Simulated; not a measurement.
## Geometry relaxation of H2

- system: H2
- method: RKS PBE0-D4/def2-TZVP

Figures and captions count atoms from 1; the log counts them from 0 in places.

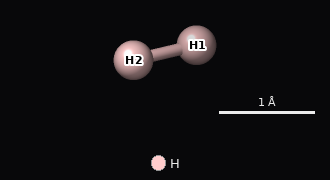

The starting structure (ball-and-stick view, seen at a tilt; atoms are numbered from 1 in the order of the input).

## Input
```yaml
crystal:
  periodic: [false, false, false]
  atoms:
    - {symbol: H, position_ang: [1.327939, -1.563660, 1.777849]}
    - {symbol: H, position_ang: [1.419458, -1.299839, 2.471076]}
basis:
  gaussian: {orbitals: def2-TZVP}
hamiltonian: {xc: pbe0, dispersion: d4}
relax: {f_tol: 0.005, max_steps: 200}
```

Hardware: 4 threads of Arm Neoverse V2, 23 GiB of memory available, shared host.

Launch command:
```bash
dft run in.yaml --threads 4 --pin off --events-out ev --progress --plain --max-ram 9574MiB
```

## The program's output
```
Functional definition: PBE0
  name "PBE0"
  cite "Adamo & Barone, J. Chem. Phys. 110, 6158 (1999) doi:10.1063/1.478522"
  cite "Perdew, Burke & Ernzerhof, Phys. Rev. Lett. 77, 3865 (1996) doi:10.1103/PhysRevLett.77.3865"
  parent pbe
  parameter a = 0.25
  parameter kappa = 0.804
  parameter beta = 0.06672455060314922
  exchange = (1 - a)*pbe_x(kappa = kappa, mu = beta*pi^2/3) + a*exact_x
  correlation = pbe_c(beta = beta)
88 factors; their error is unknown
mean field evaluation 1: about -31.7046 eV, gradient 5.0e0 eV
mean field evaluation 2: about -31.7888 eV, gradient 7.3e-1 eV
mean field evaluation 4: about -31.7886 eV, gradient 6.0e-2 eV
mean field evaluation 8: about -31.7886 eV, gradient 1.7e-5 eV
mean field -31.78862468 eV, -1.1682104100 hartree, gradient 1.7e-5 eV, S^2 0.000000; 0 other end points of the search recorded, 0 dependent functions left out
the calculation of the forces begins
reference -31.78864055 eV, -1.1682109933 hartree; 1, 1 occupied and 11, 11 virtual orbitals, 88 factors
relax step   1: F+E_penalty+E_count = -31.79023164 eV  Δ(F+E_penalty+E_count) = +0.000e0 eV  max|allowed force component| = 4.135e-2 eV/Å  Δτ_max = 0.0000 Å  (15 SCF iters, accepted)
these checks for a lower state are left out or cut short: starts, cluster_reference, orbital_swaps, neighbouring_geometries, increment
88 factors; their error is unknown
mean field -31.78865273 eV, -1.1682114408 hartree, gradient 8.7e-5 eV, S^2 0.000000; 0 other end points of the search recorded, 0 dependent functions left out
the calculation of the forces begins
reference -31.78866860 eV, -1.1682120238 hartree; 1, 1 occupied and 11, 11 virtual orbitals, 88 factors
relax step   2: F+E_penalty+E_count = -31.79025928 eV  Δ(F+E_penalty+E_count) = -2.764e-5 eV  max|allowed force component| = 1.001e-3 eV/Å  Δτ_max = 0.0006 Å  (12 SCF iters, accepted)
88 factors; their error is unknown
mean field evaluation 16: about -31.7887 eV, gradient 8.7e-5 eV
mean field -31.78865273 eV, -1.1682114408 hartree, gradient 8.7e-5 eV, S^2 0.000000; 1 other end points of the search recorded, 0 dependent functions left out
the calculation of the forces begins
reference -31.78866860 eV, -1.1682120238 hartree; 1, 1 occupied and 11, 11 virtual orbitals, 88 factors
Total energy: -31.79027515 eV, -1.1682710634 hartree
Atom 0 at     1.328013    -1.563447     1.778410 Å, force     0.000132     0.000381     0.001001 eV/Å
Atom 1 at     1.419384    -1.300052     2.470515 Å, force    -0.000132    -0.000381    -0.001001 eV/Å
Dipole moment:    -0.000000    -0.000000    -0.000000 e Å
```

## Trajectory as extended XYZ (Å, eV, eV/Å), 2 frames, from step=1 to step=2
```
2
Properties=species:S:1:pos:R:3:forces:R:3 step=1 energy=-31.79023
H     1.3279   -1.5637    1.7778    0.0055   0.0157   0.0413
H     1.4195   -1.2998    2.4711   -0.0055  -0.0157  -0.0413
2
Properties=species:S:1:pos:R:3:forces:R:3 step=2 energy=-31.79026
H     1.3280   -1.5634    1.7784    0.0001   0.0004   0.0010
H     1.4194   -1.3001    2.4705   -0.0001  -0.0004  -0.0010
```

## Key numbers

```csv
quantity,value
outcome,converged
total energy,−31.7903 eV
mean-field energy,−31.7887 eV
dispersion energy,−0.0016 eV
SCF solution under orbital rotations,stable
largest force (length of the vector) at the end,0.001 eV/Å
dipole moment,0.00 D
peak memory,0.48 GiB
```
